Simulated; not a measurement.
# C₂H₇GeIn: a spread of methods and bases

Aim: run C₂H₇GeIn under a spread of inputs, and see what each costs and gives.

The runs use an electronic-structure code, Gaussian basis; the settings change from run to run.

### Step 1. The molecule

The structure was relaxed beforehand with PBE0-D4 in a triple-zeta def2 set. In takes a core potential in def2 sets; no spin-orbit term is included.

11 atoms, charge 0, spin multiplicity 1.

Atoms are counted from 1 here; the program's logs count them from 0.

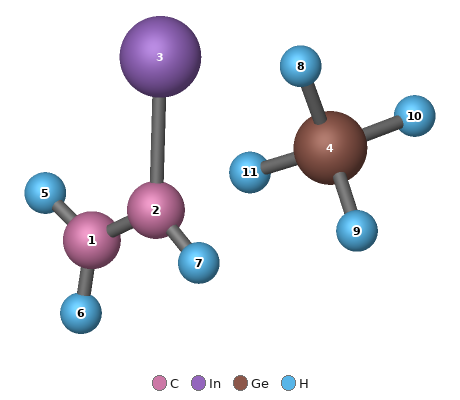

The structure; carbon pink, indium purple, germanium brown, hydrogen blue; atoms are numbered from 1 in the order of the file.

### Step 2. r2SCAN/def2-SVPD

Set apart from the defaults: D3(BJ) dispersion, high accuracy, the search for lower states set to light.

Contents of in.yaml:

```yaml
crystal:
  periodic: [false, false, false]
  atoms:
    - {symbol: C, position_ang: [-1.660344, 1.066037, -0.465466]}
    - {symbol: C, position_ang: [-0.388208, 1.418447, -0.664475]}
    - {symbol: In, position_ang: [0.625806, 0.542112, -2.459339]}
    - {symbol: Ge, position_ang: [1.171193, -1.398887, 0.880895]}
    - {symbol: H, position_ang: [-2.177816, 0.360783, -1.120353]}
    - {symbol: H, position_ang: [-2.275422, 1.446569, 0.351184]}
    - {symbol: H, position_ang: [0.033670, 2.131969, 0.047735]}
    - {symbol: H, position_ang: [1.590071, -1.207160, -0.595832]}
    - {symbol: H, position_ang: [1.385862, -0.088846, 1.643914]}
    - {symbol: H, position_ang: [2.059250, -2.503498, 1.476362]}
    - {symbol: H, position_ang: [-0.298764, -1.824326, 0.925676]}
basis:
  gaussian: {orbitals: def2-SVPD}
hamiltonian: {xc: {name: r2SCAN}, dispersion: d3bj}
accuracy: high
scf: {lower_state_search: light}
output: {forces: true}
```

On the command line:

```bash
> dft run in.yaml --threads 4 --pin off --events-out ev --progress --plain --max-ram 10444MiB
```

The log of the run (excerpt; [...] marks lines left out):

```text
Warning: the engine holds no damping parameters fitted to this dispersion correction and functional, so the run takes those fitted to r2scan beside the three-body term, which d3bj leaves out (hamiltonian.dispersion, under Limitations)
Functional definition: r2SCAN
  name "r2SCAN"
  cite "Furness, Kaplan, Ning, Perdew & Sun, J. Phys. Chem. Lett. 11, 8208 (2020) doi:10.1021/acs.jpclett.0c02405"
  cite "Furness, Kaplan, Ning, Perdew & Sun, J. Phys. Chem. Lett. 11, 9248 (2020) doi:10.1021/acs.jpclett.0c03077"
  parent r2scan
[...]
3533 factors; integrals over basis functions are off by at most 4.5e-9 eV
[...]
mean field -63870.25862928 eV, -2347.1887118097 hartree, gradient 2.3e-8 eV, S^2 0.000000; 0 other end points of the search recorded, 0 dependent functions left out
[...]
reference -63870.25863053 eV, -2347.1887118556 hartree; 36, 36 occupied and 130, 130 virtual orbitals, 3533 factors
Total energy: -63870.33843751 eV, -2347.1916447081 hartree
Atom 0 at    -1.660344     1.066037    -0.465466 Å, force    -0.356168    -0.087547     0.038495 eV/Å
Atom 1 at    -0.388208     1.418447    -0.664475 Å, force     0.504328     0.067706    -0.155019 eV/Å
Atom 2 at     0.625806     0.542112    -2.459339 Å, force     0.072032    -0.085377    -0.128538 eV/Å
Atom 3 at     1.171193    -1.398887     0.880895 Å, force     0.024538    -0.013972    -0.005908 eV/Å
Atom 4 at    -2.177816     0.360783    -1.120353 Å, force    -0.149275    -0.199138    -0.174720 eV/Å
Atom 5 at    -2.275422     1.446569     0.351184 Å, force    -0.177990     0.096845     0.228344 eV/Å
Atom 6 at     0.033670     2.131969     0.047735 Å, force     0.110280     0.198347     0.203047 eV/Å
Atom 7 at     1.590071    -1.207160    -0.595832 Å, force    -0.028984     0.008153     0.051298 eV/Å
Atom 8 at     1.385862    -0.088846     1.643914 Å, force    -0.016156    -0.042334    -0.032771 eV/Å
Atom 9 at     2.059250    -2.503498     1.476362 Å, force    -0.029705     0.035027    -0.018861 eV/Å
Atom 10 at    -0.298764    -1.824326     0.925676 Å, force     0.047099     0.022288    -0.005367 eV/Å
Dipole moment:     0.058130    -0.010698     0.072507 e Å
```

It took 28 s on 4 threads of Arm Neoverse N1, shared host; peak memory 0.87 GiB.

Largest force 0.532 eV/Å, dipole 0.45 D.

### Step 3. SVWN5/def2-mTZVP

Options: atoms shaken by 0.15 Å, high accuracy.

Contents of in.yaml:

```yaml
crystal:
  periodic: [false, false, false]
  atoms:
    - {symbol: C, position_ang: [-1.553464, 0.819414, -0.255944]}
    - {symbol: C, position_ang: [-0.541533, 1.551705, -0.818165]}
    - {symbol: In, position_ang: [0.652140, 0.620630, -2.559546]}
    - {symbol: Ge, position_ang: [1.117888, -1.487854, 1.030457]}
    - {symbol: H, position_ang: [-1.954722, 0.215008, -1.024860]}
    - {symbol: H, position_ang: [-2.255236, 1.617247, 0.153185]}
    - {symbol: H, position_ang: [0.319044, 2.188042, -0.135830]}
    - {symbol: H, position_ang: [1.522179, -1.307747, -0.612491]}
    - {symbol: H, position_ang: [1.588292, 0.054823, 1.508306]}
    - {symbol: H, position_ang: [2.055115, -2.384507, 1.445991]}
    - {symbol: H, position_ang: [-0.335736, -2.061957, 0.908358]}
basis:
  gaussian: {orbitals: def2-mTZVP}
hamiltonian: {xc: {name: SVWN5}}
accuracy: high
```

The command is unchanged.

The log of the run:

```text
Functional definition: SVWN5
  name "SVWN5"
  cite "Dirac, Proc. Camb. Phil. Soc. 26, 376 (1930) doi:10.1017/S0305004100016108"
  cite "Slater, Phys. Rev. 81, 385 (1951) doi:10.1103/PhysRev.81.385"
  cite "Vosko, Wilk & Nusair, Can. J. Phys. 58, 1200 (1980) doi:10.1139/p80-159"
  exchange = slater_x
  correlation = vwn5_c
2811 factors; integrals over basis functions are off by at most 3.1e-8 eV
mean field evaluation 1: about -63738.5206 eV, gradient 9.3e1 eV
mean field evaluation 2: about -63519.5244 eV, gradient 2.0e2 eV
mean field evaluation 4: about -63750.0543 eV, gradient 5.4e1 eV
mean field evaluation 8: about -63761.1026 eV, gradient 1.6e0 eV
mean field evaluation 16: about -63761.1038 eV, gradient 2.8e-3 eV
mean field -63761.10377128 eV, -2343.1773447663 hartree, gradient 5.7e-8 eV, S^2 0.000000; 0 other end points of the search recorded, 0 dependent functions left out
reference -63761.10377610 eV, -2343.1773449432 hartree; 36, 36 occupied and 95, 95 virtual orbitals, 2811 factors
Total energy: -63761.10377610 eV, -2343.1773449432 hartree
```

Run time: 5.5 s. Hardware: 4 threads of Arm Neoverse N1, shared host.

### Step 4. SVWN5/def2-SVPD

Options: a grid of angular degree 11, the search for lower states set to light.

Contents of in.yaml:

```yaml
crystal:
  periodic: [false, false, false]
  atoms:
    - {symbol: C, position_ang: [-1.660344, 1.066037, -0.465466]}
    - {symbol: C, position_ang: [-0.388208, 1.418447, -0.664475]}
    - {symbol: In, position_ang: [0.625806, 0.542112, -2.459339]}
    - {symbol: Ge, position_ang: [1.171193, -1.398887, 0.880895]}
    - {symbol: H, position_ang: [-2.177816, 0.360783, -1.120353]}
    - {symbol: H, position_ang: [-2.275422, 1.446569, 0.351184]}
    - {symbol: H, position_ang: [0.033670, 2.131969, 0.047735]}
    - {symbol: H, position_ang: [1.590071, -1.207160, -0.595832]}
    - {symbol: H, position_ang: [1.385862, -0.088846, 1.643914]}
    - {symbol: H, position_ang: [2.059250, -2.503498, 1.476362]}
    - {symbol: H, position_ang: [-0.298764, -1.824326, 0.925676]}
basis:
  gaussian: {orbitals: def2-SVPD, final_grid: {core_spheres: 5, valence_spheres: 4, degree: 11}}
hamiltonian: {xc: {name: SVWN5}}
scf: {lower_state_search: light}
output: {forces: true}
```

Launched as before.

The log of the run (excerpt; [...] marks lines left out):

```text
Functional definition: SVWN5
  name "SVWN5"
  cite "Dirac, Proc. Camb. Phil. Soc. 26, 376 (1930) doi:10.1017/S0305004100016108"
  cite "Slater, Phys. Rev. 81, 385 (1951) doi:10.1103/PhysRev.81.385"
  cite "Vosko, Wilk & Nusair, Can. J. Phys. 58, 1200 (1980) doi:10.1139/p80-159"
[...]
1548 factors; their error is unknown
[...]
mean field -63754.52832544 eV, -2342.9357015885 hartree, gradient 5.8e-5 eV, S^2 0.000000; 0 other end points of the search recorded, 0 dependent functions left out
[...]
reference -63754.52836376 eV, -2342.9357029968 hartree; 36, 36 occupied and 130, 130 virtual orbitals, 1548 factors
Total energy: -63754.52836376 eV, -2342.9357029968 hartree
Atom 0 at    -1.660344     1.066037    -0.465466 Å, force     0.180083    -0.065907    -0.076294 eV/Å
Atom 1 at    -0.388208     1.418447    -0.664475 Å, force     0.303984    -0.124721    -0.385397 eV/Å
Atom 2 at     0.625806     0.542112    -2.459339 Å, force     0.033542    -0.120237     0.080000 eV/Å
Atom 3 at     1.171193    -1.398887     0.880895 Å, force    -0.008882     0.071492    -0.056900 eV/Å
Atom 4 at    -2.177816     0.360783    -1.120353 Å, force    -0.345757    -0.410992    -0.371395 eV/Å
Atom 5 at    -2.275422     1.446569     0.351184 Å, force    -0.329470     0.191452     0.488147 eV/Å
Atom 6 at     0.033670     2.131969     0.047735 Å, force     0.253654     0.395387     0.385027 eV/Å
Atom 7 at     1.590071    -1.207160    -0.595832 Å, force    -0.026307     0.065235    -0.093594 eV/Å
Atom 8 at     1.385862    -0.088846     1.643914 Å, force     0.004919     0.026406     0.026260 eV/Å
Atom 9 at     2.059250    -2.503498     1.476362 Å, force     0.017889    -0.023514     0.009874 eV/Å
Atom 10 at    -0.298764    -1.824326     0.925676 Å, force    -0.083653    -0.004602    -0.005728 eV/Å
Dipole moment:     0.049856    -0.004982     0.068483 e Å
```

Wall time 1.4 s (4 threads of Arm Neoverse N1, shared host).

Largest force 0.653 eV/Å, dipole 0.41 D.

### Step 5. B2PLYP/def2-TZVPD

This run has high accuracy, the search for lower states set to off.

in.yaml: that of step 4 with these lines changed.

```diff
@@ -15,5 +15,5 @@
 basis:
-  gaussian: {orbitals: def2-SVPD, final_grid: {core_spheres: 5, valence_spheres: 4, degree: 11}}
-hamiltonian: {xc: {name: SVWN5}}
-scf: {lower_state_search: light}
-output: {forces: true}
+  gaussian: {orbitals: def2-TZVPD}
+hamiltonian: {xc: {name: B2PLYP}}
+accuracy: high
+scf: {lower_state_search: off}
```

The command is unchanged.

The log of the run (excerpt; [...] marks lines left out):

```text
Functional definition: B2PLYP
  name "B2PLYP"
  cite "Grimme, J. Chem. Phys. 124, 034108 (2006) doi:10.1063/1.2148954"
  cite "Becke, Phys. Rev. A 38, 3098 (1988) doi:10.1103/PhysRevA.38.3098"
  cite "Lee, Yang & Parr, Phys. Rev. B 37, 785 (1988) doi:10.1103/PhysRevB.37.785"
[...]
4341 factors; integrals over basis functions are off by at most 4.5e-9 eV
[...]
mean field -63853.77758022 eV, -2346.5830444283 hartree, gradient 6.2e-8 eV, S^2 0.000000; 0 other end points of the search recorded, 0 dependent functions left out
15 core orbitals not correlated: weight in the atoms' cores, before any rotation towards them, 1.000 or more for the frozen orbitals, at most 0.000 for the correlated occupied ones
reference -63853.77761180 eV, -2346.5830455888 hartree; 21, 21 occupied and 211, 211 virtual orbitals, 4341 factors
second order -28.76886412 eV of doubles, -0.00000000 eV of singles
Total energy: -63861.54520512 eV, -2346.8684993780 hartree
Checks for a lower state left out: stability, starts, cluster_reference, orbital_swaps, neighbouring_geometries, increment
```

It took 30 s on 4 threads of Arm Neoverse N1, shared host; peak memory 1.8 GiB.

[end of part 1 of 2]
